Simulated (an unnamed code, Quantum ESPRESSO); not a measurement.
# SmP (Fm-3m): faulty phonon inputs

Aim: a sound run on SmP (Fm-3m), then inputs with one fault each.

Method: DFT PBEsol, scalar-relativistic, plane waves, PseudoDojo norm-conserving, 4f in core pseudopotentials, in Quantum ESPRESSO 7.5.

## (1) Set-up

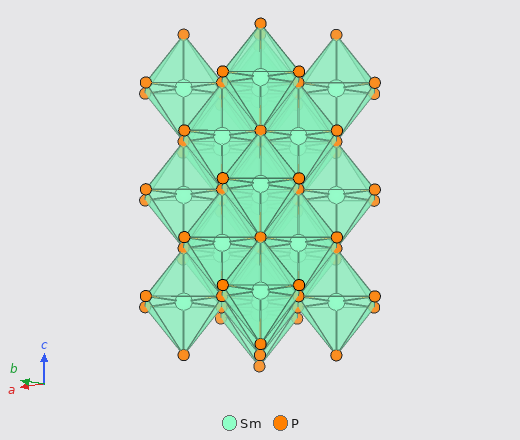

The cell as given, from a free direction (samarium green, phosphorus orange). 1×1×2 cells are drawn. This picture shows the conventional cell, with its axes. Some periodic images of atoms are drawn too.

Structure file:

```cif
data_structure
_symmetry_space_group_name_H-M 'Fm-3m'
_symmetry_Int_Tables_number 225
_cell_length_a 5.7125
_cell_length_b 5.7125
_cell_length_c 5.7125
_cell_angle_alpha 90.000
_cell_angle_beta 90.000
_cell_angle_gamma 90.000
_cell_volume 186.41
loop_
_atom_site_label
_atom_site_type_symbol
_atom_site_symmetry_multiplicity
_atom_site_Wyckoff_symbol
_atom_site_fract_x
_atom_site_fract_y
_atom_site_fract_z
_atom_site_occupancy
Sm1 Sm 4 a 0.00000 0.00000 0.00000 1
P1 P 4 b 0.00000 0.50000 0.00000 1
```

## (2) Ground state

The response is built on this ground state, so it is converged far tighter than an energy would need. Occupations are smeared.

File scf.in:

```
 &control
    calculation='scf',
    prefix='x',
    outdir='./tmp',
    pseudo_dir='./pseudo',
    tprnfor=.true.,
    tstress=.true.,
 /
 &system
    ibrav=0,
    nat=2,
    ntyp=2,
    ecutwfc=42.0,
    input_dft='pbesol',
    occupations='smearing',
    smearing='mv',
    degauss=0.02,
 /
 &electrons
    conv_thr=1.0d-12,
    mixing_beta=0.7,
    electron_maxstep=100,
 /
ATOMIC_SPECIES
 Sm    150.3600  Sm.upf
 P      30.9738  P.upf
CELL_PARAMETERS angstrom
    -2.856229434    0.000000000    2.856229434
     0.000000000    2.856229434    2.856229434
    -2.856229434    2.856229434    0.000000000
ATOMIC_POSITIONS crystal
 Sm     0.000000000   0.000000000   0.000000000
 P      0.500000000   0.500000000   0.500000000
K_POINTS automatic
 12 12 12 0 0 0
```

Command:

```sh
$ OMP_NUM_THREADS=1 mpirun -n 4 pw.x -nk 4 -in scf.in > scf.out
```

What it wrote:

```text
[banners, grids, parts of the stress and lines that vanish by symmetry left out]
Program PWSCF v.7.5
     IMPORTANT: XC functional enforced from input :
     Exchange-correlation= PBESOL
                           (   1   4  10   8   0   0   0)
[...]
kinetic-energy cutoff     =      42.0000  Ry
     charge density cutoff     =     168.0000  Ry
     scf convergence threshold =      1.0E-12
[...]
Exchange-correlation= PBESOL
                           (   1   4  10   8   0   0   0)
[...]
48 Sym. Ops., with inversion, found
[...]
number of k points=    72  Marzari-Vanderbilt smearing, width (Ry)=  0.0200
[...]
End of self-consistent calculation
[...]
the Fermi energy is     9.9387 ev
!    total energy              =     -94.04097165 Ry
[...]
convergence has been achieved in  13 iterations
[...]
atom    1 type  1   force =    -0.00000000   -0.00000000    0.00000000
     atom    2 type  2   force =     0.00000000   -0.00000000    0.00000000
     Total force =     0.000000     Total SCF correction =     0.000000
[...]
total   stress  (Ry/bohr**3)                   (kbar)     P=       -0.96
[...]
XML data file, charge density, pseudopotentials, collected wavefunctions

   JOB DONE.
```

The job ended after 5.2 s (4 MPI ranks of Arm Neoverse V2, shared host).

Read from the output:

```
volume per atom   : 23.30 Å³
pressure          : -0.09600 GPa
gap on the k-mesh : 0 eV
```

The cell stands at -0.096 GPa, close enough for phonons.

## (3) Phonons on a q mesh

Linear response treats each wavevector in the unit cell, with no supercell; the 4×4×4 mesh fixes the range of the force constants to be had. The change of the potential is kept for the electron-phonon matrix elements.

File ph.in:

```
phonons
 &inputph
    prefix='x',
    outdir='./tmp',
    fildyn='x.dyn',
    tr2_ph=1.0d-18,
    alpha_mix(1)=0.4,
    nmix_ph=8,
    ldisp=.true.,
    nq1=4,
    nq2=4,
    nq3=4,
    electron_phonon='interpolated',
    fildvscf='dvscf',
    el_ph_sigma=0.005,
    el_ph_nsigma=10,
 /
```

Command:

```sh
$ OMP_NUM_THREADS=1 mpirun -n 4 ph.x -nk 4 -in ph.in > ph.out
```

What it wrote:

```text
[banners, grids, parts of the stress and lines that vanish by symmetry left out]
[banner, memory and clock lines left out]
Program PHONON v.7.5

[...]
Exchange-correlation= PBESOL
                           (   1   4  10   8   0   0   0)
[...]
(   8 q-points):
[...]
kinetic-energy cut-off    =      42.0000  Ry
     charge density cut-off    =     168.0000  Ry
     convergence threshold     =      1.0E-18
[...]
Exchange-correlation= PBESOL
                           (   1   4  10   8   0   0   0)
[...]
q = (   0.0000000   0.0000000   0.0000000 )
     49 Sym.Ops. (with q -> -q+G )
     G cutoff =  247.9496  (  11575 G-vectors)     FFT grid: ( 32, 32, 32)
     number of k points=    72  Marzari-Vanderbilt smearing, width (Ry)=  0.0200
[...]
Mode symmetry, O_h (m-3m)  point group:
[...]
Representation #   1 modes #   1   2   3
[...]
End of self-consistent calculation
     Convergence has been achieved
     Representation #   2 modes #   4   5   6
[...]
End of self-consistent calculation
     Convergence has been achieved
[...]
q = (    0.000000000   0.000000000   0.000000000 )
[...]
freq (    1) =      -0.178316 [THz] =      -5.947979 [cm-1]
     freq (    2) =      -0.178316 [THz] =      -5.947979 [cm-1]
     freq (    3) =      -0.178316 [THz] =      -5.947979 [cm-1]
     freq (    4) =       6.811333 [THz] =     227.201603 [cm-1]
     freq (    5) =       6.811333 [THz] =     227.201603 [cm-1]
     freq (    6) =       6.811333 [THz] =     227.201603 [cm-1]
[...]
Mode symmetry, O_h (m-3m)  point group:
     freq (   1-   3) =         -5.9  [cm-1]   --> T_1u G_15  G_4- I
     freq (   4-   6) =        227.2  [cm-1]   --> T_1u G_15  G_4- I
[...]
lambda(    1)=  0.0000   gamma=    0.01 GHz
     lambda(    2)=  0.0000   gamma=    0.02 GHz
     lambda(    3)=  0.0000   gamma=    0.02 GHz
     lambda(    4)=  0.1099   gamma=    8.89 GHz
     lambda(    5)=  0.1152   gamma=    9.32 GHz
     lambda(    6)=  0.1152   gamma=    9.32 GHz
[...]
Mode symmetry, C_3v (3m)   point group:
[...]
Representation #   1 mode #   1
[...]
End of self-consistent calculation
     Convergence has been achieved
     Representation #   2 mode #   2
[...]
End of self-consistent calculation
     Convergence has been achieved
     Representation #   3 modes #   3   4
[...]
Convergence has been achieved
     Representation #   4 modes #   5   6
[...]
Convergence has been achieved
[...]
q = (   -0.176776695   0.176776695  -0.176776695 )
[...]
freq (    1) =       2.336832 [THz] =      77.948324 [cm-1]
     freq (    2) =       2.336832 [THz] =      77.948324 [cm-1]
     freq (    3) =       3.350280 [THz] =     111.753300 [cm-1]
     freq (    4) =       7.309341 [THz] =     243.813356 [cm-1]
     freq (    5) =       7.309341 [THz] =     243.813356 [cm-1]
     freq (    6) =       8.870192 [THz] =     295.877761 [cm-1]
[...]
Mode symmetry, C_3v (3m)   point group:
     freq (   1-   2) =         77.9  [cm-1]   --> E    L_3
     freq (   3-   3) =        111.8  [cm-1]   --> A_1  L_1
     freq (   4-   5) =        243.8  [cm-1]   --> E    L_3
     freq (   6-   6) =        295.9  [cm-1]   --> A_1  L_1
[...]
lambda(    1)=  0.0005   gamma=    0.00 GHz
     lambda(    2)=  0.0005   gamma=    0.00 GHz
     lambda(    3)=  0.0021   gamma=    0.04 GHz
     lambda(    4)=  0.0017   gamma=    0.16 GHz
     lambda(    5)=  0.0017   gamma=    0.16 GHz
     lambda(    6)=  0.0061   gamma=    0.83 GHz
[...]
Mode symmetry, D_3d (-3m)  point group:
[...]
Representation #   1 mode #   1
[...]
Convergence has been achieved
     Representation #   2 modes #   2   3
[...]
Convergence has been achieved
     Representation #   3 mode #   4
[...]
Convergence has been achieved
     Representation #   4 modes #   5   6
[...]
Convergence has been achieved
[...]
q = (    0.353553391  -0.353553391   0.353553391 )
[...]
freq (    1) =       3.269360 [THz] =     109.054097 [cm-1]
     freq (    2) =       3.269360 [THz] =     109.054097 [cm-1]
[...]
Mode symmetry, D_3d (-3m)  point group:
     freq (   1-   2) =        109.1  [cm-1]   --> E_u  L_3'
     freq (   3-   3) =        168.4  [cm-1]   --> A_2u L_2'
     freq (   4-   5) =        252.8  [cm-1]   --> E_g  L_3
     freq (   6-   6) =        302.8  [cm-1]   --> A_1g L_1
[...]
lambda(    1)=  0.0000   gamma=    0.00 GHz
     lambda(    2)=  0.0000   gamma=    0.00 GHz
[...]
Mode symmetry, C_4v (4mm)  point group:
[...]
Convergence has been achieved
[...]
Convergence has been achieved
[...]
Convergence has been achieved
[...]
Convergence has been achieved
[...]
q = (    0.000000000   0.353553391   0.000000000 )
[...]
Mode symmetry, C_4v (4mm)  point group:
     freq (   1-   2) =         64.6  [cm-1]   --> E    G_5 D_5
     freq (   3-   3) =        125.0  [cm-1]   --> A_1  G_1 D_1
     freq (   4-   5) =        239.8  [cm-1]   --> E    G_5 D_5
     freq (   6-   6) =        282.2  [cm-1]   --> A_1  G_1 D_1
[...]
Mode symmetry, C_s (m)     point group:
[...]
q = (    0.530330086  -0.176776695   0.530330086 )
[...]
Mode symmetry, C_s (m)     point group:
     freq (   1-   1) =        104.5  [cm-1]   --> A''
     freq (   2-   2) =        113.8  [cm-1]   --> A'
     freq (   3-   3) =        140.1  [cm-1]   --> A'
     freq (   4-   4) =        245.7  [cm-1]   --> A''
     freq (   5-   5) =        261.5  [cm-1]   --> A'
     freq (   6-   6) =        285.3  [cm-1]   --> A'
[...]
Mode symmetry, C_2v (mm2)  point group:
[...]
q = (    0.353553391   0.000000000   0.353553391 )
[...]
Mode symmetry, C_2v (mm2)  point group:
     freq (   1-   1) =         89.6  [cm-1]   --> B_2  D_4  S_4
     freq (   2-   2) =        109.6  [cm-1]   --> B_1  D_3  S_3
     freq (   3-   3) =        149.3  [cm-1]   --> A_1  D_1  S_1
     freq (   4-   4) =        255.2  [cm-1]   --> B_1  D_3  S_3
     freq (   5-   5) =        257.5  [cm-1]   --> B_2  D_4  S_4
     freq (   6-   6) =        293.3  [cm-1]   --> A_1  D_1  S_1
[...]
Mode symmetry, D_4h(4/mmm) point group:
[...]
Convergence has been achieved
[...]
Convergence has been achieved
[...]
Convergence has been achieved
[...]
Convergence has been achieved
[...]
q = (    0.000000000  -0.707106781   0.000000000 )
[...]
freq (    5) =       6.969878 [THz] =     232.490109 [cm-1]
     freq (    6) =       8.040980 [THz] =     268.218220 [cm-1]
[...]
Mode symmetry, D_4h(4/mmm) point group:
     freq (   1-   2) =         95.8  [cm-1]   --> E_u  X_5' M_5'
     freq (   3-   3) =        124.1  [cm-1]   --> A_2u X_4' M_4'
     freq (   4-   5) =        232.5  [cm-1]   --> E_u  X_5' M_5'
     freq (   6-   6) =        268.2  [cm-1]   --> A_2u X_4' M_4'
[...]
lambda(    5)=  0.4142   gamma=   35.08 GHz
     lambda(    6)=  0.0426   gamma=    4.80 GHz
[...]
Mode symmetry, D_2d (-42m) point group:
[...]
Representation #   1 mode #   1
[...]
Convergence has been achieved
     Representation #   2 mode #   2
[...]
Convergence has been achieved
     Representation #   3 modes #   3   4
[...]
End of self-consistent calculation
     Convergence has been achieved
     Representation #   4 modes #   5   6
[...]
End of self-consistent calculation
     Convergence has been achieved
[...]
q = (   -0.353553391  -0.707106781   0.000000000 )
[...]
freq (    1) =       3.335773 [THz] =     111.269404 [cm-1]
     freq (    2) =       3.335773 [THz] =     111.269404 [cm-1]
     freq (    3) =       4.067620 [THz] =     135.681206 [cm-1]
     freq (    4) =       7.813573 [THz] =     260.632756 [cm-1]
     freq (    5) =       7.813573 [THz] =     260.632756 [cm-1]
     freq (    6) =       8.279109 [THz] =     276.161357 [cm-1]
[...]
Mode symmetry, D_2d (-42m) point group:
     freq (   1-   2) =        111.3  [cm-1]   --> E    X_5  W_3
     freq (   3-   3) =        135.7  [cm-1]   --> B_2  X_3  W_2
     freq (   4-   5) =        260.6  [cm-1]   --> E    X_5  W_3
     freq (   6-   6) =        276.2  [cm-1]   --> A_1  X_1  W_1
[...]
lambda(    1)=  0.0145   gamma=    0.28 GHz
     lambda(    2)=  0.0146   gamma=    0.28 GHz
     lambda(    3)=  0.0039   gamma=    0.11 GHz
     lambda(    4)=  0.0231   gamma=    2.45 GHz
     lambda(    5)=  0.0231   gamma=    2.45 GHz
     lambda(    6)=  0.0124   gamma=    1.49 GHz
[...]
5  -0.707106781  -0.353553391   0.000000000
          6  -0.000000000  -0.353553391  -0.707106781


[key lines of the parts left out:]
the Fermi energy is     9.9387 ev
```

It took 33 min on 4 MPI ranks.

Numbers from this step:

```
largest acoustic frequency at the zone centre before the sum rule  : -5.95 cm⁻¹
highest optical zone-centre mode (no LO-TO term)                   : 227.2 cm⁻¹
lowest optical zone-centre mode                                    : 227.2 cm⁻¹
lowest mode on the q mesh (acoustic ones at the zone centre apart) : 64.58 cm⁻¹
```

Frequencies (cm⁻¹) at each irreducible wavevector; negative means imaginary. Frequencies by wavevector:

| q (fractions) | star | mode 1 | mode 2 | mode 3 | mode 4 | mode 5 | mode 6 |
| --- | --- | --- | --- | --- | --- | --- | --- |
| 0 0 0 | 1 | -5.95 | -5.95 | -5.95 | 227.2 | 227.2 | 227.2 |
| 0 0 0.25 | 8 | 77.95 | 77.95 | 111.8 | 243.8 | 243.8 | 295.9 |
| 0 0 -0.5 | 4 | 109 | 109 | 168.4 | 252.8 | 252.8 | 302.8 |
| 0 0.25 0.25 | 6 | 64.58 | 64.58 | 125 | 239.8 | 239.8 | 282.2 |
| 0 0.25 -0.5 | 24 | 104.5 | 113.8 | 140.1 | 245.7 | 261.5 | 285.3 |
| 0 0.25 -0.25 | 12 | 89.63 | 109.6 | 149.3 | 255.2 | 257.5 | 293.3 |
| 0 -0.5 -0.5 | 3 | 95.8 | 95.8 | 124.1 | 232.5 | 232.5 | 268.2 |
| 0.25 -0.5 -0.25 | 6 | 111.3 | 111.3 | 135.7 | 260.6 | 260.6 | 276.2 |

Couplings of single modes at a Gaussian broadening of 0.02 Ry, as ph.x prints them; it sets λ to zero for modes under 20 cm⁻¹. Mode couplings, the first 40 of 42 rows:

| q (fractions) | mode | frequency (cm⁻¹) | λ | linewidth γ (GHz) |
| --- | --- | --- | --- | --- |
| 0 0 0.25 | 1 | 77.95 | 5.00e-4 | 0 |
| 0 0 0.25 | 2 | 77.95 | 5.00e-4 | 0 |
| 0 0 0.25 | 3 | 111.8 | 0.0021 | 0.04 |
| 0 0 0.25 | 4 | 243.8 | 0.0017 | 0.16 |
| 0 0 0.25 | 5 | 243.8 | 0.0017 | 0.16 |
| 0 0 0.25 | 6 | 295.9 | 0.0061 | 0.83 |
| 0 0 -0.5 | 1 | 109 | 0 | 0 |
| 0 0 -0.5 | 2 | 109 | 0 | 0 |
| 0 0 -0.5 | 3 | 168.4 | 0 | 0 |
| 0 0 -0.5 | 4 | 252.8 | 0 | 0 |
| 0 0 -0.5 | 5 | 252.8 | 0 | 0 |
| 0 0 -0.5 | 6 | 302.8 | 0 | 0 |
| 0 0.25 0.25 | 1 | 64.58 | 0.02 | 0.13 |
| 0 0.25 0.25 | 2 | 64.58 | 0.0185 | 0.12 |
| 0 0.25 0.25 | 3 | 125 | 0.0415 | 1.02 |
| 0 0.25 0.25 | 4 | 239.8 | 0.2147 | 19.35 |
| 0 0.25 0.25 | 5 | 239.8 | 0.1935 | 17.44 |
| 0 0.25 0.25 | 6 | 282.2 | 0.0422 | 5.26 |
| 0 0.25 -0.5 | 1 | 104.5 | 0.0013 | 0.02 |
| 0 0.25 -0.5 | 2 | 113.8 | 7.00e-4 | 0.01 |
| 0 0.25 -0.5 | 3 | 140.1 | 4.00e-4 | 0.01 |
| 0 0.25 -0.5 | 4 | 245.7 | 0.0067 | 0.64 |
| 0 0.25 -0.5 | 5 | 261.5 | 0.0013 | 0.14 |
| 0 0.25 -0.5 | 6 | 285.3 | 0.001 | 0.13 |
| 0 0.25 -0.25 | 1 | 89.63 | 3.00e-4 | 0 |
| 0 0.25 -0.25 | 2 | 109.6 | 1.00e-4 | 0 |
| 0 0.25 -0.25 | 3 | 149.3 | 0.0025 | 0.09 |
| 0 0.25 -0.25 | 4 | 255.2 | 0.0032 | 0.33 |
| 0 0.25 -0.25 | 5 | 257.5 | 1.00e-4 | 0.01 |
| 0 0.25 -0.25 | 6 | 293.3 | 0.0022 | 0.3 |
| 0 -0.5 -0.5 | 1 | 95.8 | 0.0488 | 0.7 |
| 0 -0.5 -0.5 | 2 | 95.8 | 0.0469 | 0.67 |
| 0 -0.5 -0.5 | 3 | 124.1 | 0.0401 | 0.97 |
| 0 -0.5 -0.5 | 4 | 232.5 | 0.4085 | 34.59 |
| 0 -0.5 -0.5 | 5 | 232.5 | 0.4142 | 35.08 |
| 0 -0.5 -0.5 | 6 | 268.2 | 0.0426 | 4.8 |
| 0.25 -0.5 -0.25 | 1 | 111.3 | 0.0145 | 0.28 |
| 0.25 -0.5 -0.25 | 2 | 111.3 | 0.0146 | 0.28 |
| 0.25 -0.5 -0.25 | 3 | 135.7 | 0.0039 | 0.11 |
| 0.25 -0.5 -0.25 | 4 | 260.6 | 0.0231 | 2.45 |

Optical modes; normalised displacements of the dynamical-matrix file. Modes at Γ, with each element's share of the kinetic energy:

| mode | frequency (cm⁻¹) | symmetry | Sm % | P % |
| --- | --- | --- | --- | --- |
| 1 | 227.2 | T1u | 17 | 83 |
| 2 | 227.2 | T1u | 17 | 83 |
| 3 | 227.2 | T1u | 17 | 83 |

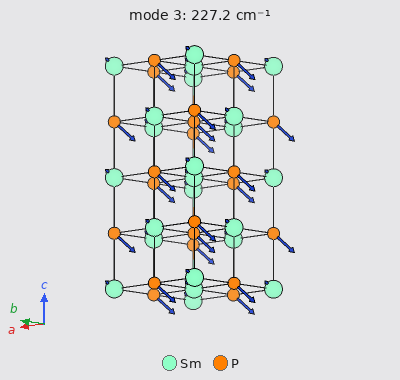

Displacement patterns of mode 3 at Γ; arrows are exaggerated. 1×1×2 conventional cells are drawn. Some periodic images of atoms are drawn too.

The acoustic modes at Γ come out as far as 6.0 cm⁻¹ from zero, where they should vanish, a small numerical error.

## (4) Self-consistent run for the response: a misspelt card

Changes to scf.in since step 2:

```diff
@@ -19,5 +19,5 @@
  &electrons
-    conv_thr=1.0d-12,
+    conv_thr=1.0d-10,
     mixing_beta=0.7,
-    electron_maxstep=100,
+    electron_maxstep=60,
  /
@@ -30,3 +30,3 @@
     -2.856229434    2.856229434    0.000000000
-ATOMIC_POSITIONS crystal
+ATOMIC_POSITION crystal
  Sm     0.000000000   0.000000000   0.000000000
```

Command:

```sh
$ OMP_NUM_THREADS=1 mpirun -n 4 pw.x -nk 4 -in scf.in > scf.out
```

What it wrote:

```text
[banner, memory and clock lines left out]
Program PWSCF v.7.5

Warning: card ATOMIC_POSITION CRYSTAL ignored
Warning: card  SM     0.000000000   0.000000000   0.000000000 ignored
Warning: card  P      0.500000000   0.500000000   0.500000000 ignored

     IMPORTANT: XC functional enforced from input :
     Exchange-correlation= PBESOL
                           (   1   4  10   8   0   0   0)
     Any further DFT definition will be discarded
     Please, verify this is what you really want

 %%%%%%%%%%%%%%%%%%%%%%%%%%%%%%%%%%%%%%%%%%%%%%%%%%%%%%%%%%%%%%%%%%%%%%%%%%%%%%
     Error in routine pos_iosys (1):
     atomic position info missing
 %%%%%%%%%%%%%%%%%%%%%%%%%%%%%%%%%%%%%%%%%%%%%%%%%%%%%%%%%%%%%%%%%%%%%%%%%%%%%%

     stopping ...
[abort message of the MPI launcher left out]
[abort message of the MPI launcher left out]
```

It took 0.55 s on 4 MPI ranks.

The program refused the input: “Error in routine pos_iosys (1): atomic position info missing”.

The fault: a misspelt card.

Card names are matched letter by letter.

## (5) Self-consistent run for the response: an atom off its rest

Changes to scf.in since step 4:

```diff
@@ -30,4 +30,4 @@
     -2.856229434    2.856229434    0.000000000
-ATOMIC_POSITION crystal
- Sm     0.000000000   0.000000000   0.000000000
+ATOMIC_POSITIONS crystal
+ Sm    -0.035011193   0.035011193  -0.017505597
  P      0.500000000   0.500000000   0.500000000
```

What it wrote:

```text
[banners, grids, parts of the stress and lines that vanish by symmetry left out]
[banner, memory and clock lines left out]
Program PWSCF v.7.5

[...]
Exchange-correlation= PBESOL
                           (   1   4  10   8   0   0   0)
[...]
kinetic-energy cutoff     =      42.0000  Ry
     charge density cutoff     =     168.0000  Ry
     scf convergence threshold =      1.0E-10
[...]
Exchange-correlation= PBESOL
                           (   1   4  10   8   0   0   0)
[...]
2 Sym. Ops. (no inversion) found
[...]
number of k points=   476  Marzari-Vanderbilt smearing, width (Ry)=  0.0200
[...]
End of self-consistent calculation
[...]
the Fermi energy is     9.9925 ev
!    total energy              =     -94.03638819 Ry
[...]
convergence has been achieved in  10 iterations
[...]
atom    1 type  1   force =    -0.03055976   -0.00906519    0.00000000
     atom    2 type  2   force =     0.03055976    0.00906519   -0.00000000
     Total force =     0.045079     Total SCF correction =     0.000001
[...]
total   stress  (Ry/bohr**3)                   (kbar)     P=        6.73
[...]
XML data file, charge density, pseudopotentials, collected wavefunctions
```

Elapsed: 25 s, on 4 MPI ranks.

The program raised no error, yet the settings are not those of a careful run.

The fault: an atom off its rest; the pressure is 0.673 GPa against -0.09600 GPa in the sound run.

Away from a minimum forces act and symmetry drops; the atoms have to be relaxed first.

## (6) Linear response at Γ: an atom off its rest

The response is run on the faulty ground state of the step before.

File ph.in:

```
phonons
 &inputph
    prefix='x',
    outdir='./tmp',
    fildyn='b.dyn',
    tr2_ph=1.0d-18,
    alpha_mix(1)=0.4,
    nmix_ph=8,
    niter_ph=50,
 /
0.000000000 0.000000000 0.000000000
```

Command:

```sh
$ OMP_NUM_THREADS=1 mpirun -n 4 ph.x -nk 4 -in ph.in > ph.out
```

What it wrote:

```text
[banners, grids, parts of the stress and lines that vanish by symmetry left out]
[banner, memory and clock lines left out]
Program PHONON v.7.5

[...]
Exchange-correlation= PBESOL
                           (   1   4  10   8   0   0   0)
[...]
kinetic-energy cut-off    =      42.0000  Ry
     charge density cut-off    =     168.0000  Ry
     convergence threshold     =      1.0E-18
[...]
Exchange-correlation= PBESOL
                           (   1   4  10   8   0   0   0)
[...]
q = (   0.0000000   0.0000000   0.0000000 )
      3 Sym.Ops. (with q -> -q+G )
     G cutoff =  247.9496  (  11575 G-vectors)     FFT grid: ( 32, 32, 32)
     number of k points=   476  Marzari-Vanderbilt smearing, width (Ry)=  0.0200
[...]
Mode symmetry, C_s (m)     point group:
[...]
Representation #   1 mode #   1
[...]
End of self-consistent calculation
     Convergence has been achieved
     Representation #   2 mode #   2
[...]
End of self-consistent calculation
     Convergence has been achieved
     Representation #   3 mode #   3
[...]
End of self-consistent calculation
     Convergence has been achieved
     Representation #   4 mode #   4
[...]
End of self-consistent calculation
     Convergence has been achieved
     Representation #   5 mode #   5
[...]
End of self-consistent calculation
     Convergence has been achieved
     Representation #   6 mode #   6
     Self-consistent Calculation
      thresh= 1.000E-02 alpha_mix =  0.400 |ddv_scf|^2 =  1.701E-06
      thresh= 1.304E-04 alpha_mix =  0.400 |ddv_scf|^2 =  8.162E-08
```

It took 4 min on 4 MPI ranks.

The run was cut off at its time limit.

The fault: an atom off its rest.

Away from a minimum forces act and symmetry drops; the atoms have to be relaxed first.

## (7) Results

```
A misspelt card (pw.x)      : refused: Error in routine pos_iosys (1): atomic position info missing
An atom off its rest (pw.x) : ran to the end; the pressure is 0.673 GPa against -0.09600 GPa in the sound run
An atom off its rest (ph.x) : cut off at the time limit
```

In words: An error message ends the chain for a misspelt card. With an atom off its rest the run met its time limit without a result.

[Host names and launcher messages were left out of these logs when they were recorded.]

[Logs are printed without paths, hosts, clocks, repeated set-up lines and the standing remarks that a program may print on its own settings, such as how far it seeks lower states.]

[Hosts, paths, dates, database ids (printed as entryN), source tags and the programs' standing remarks are cut or masked in the printed files.]
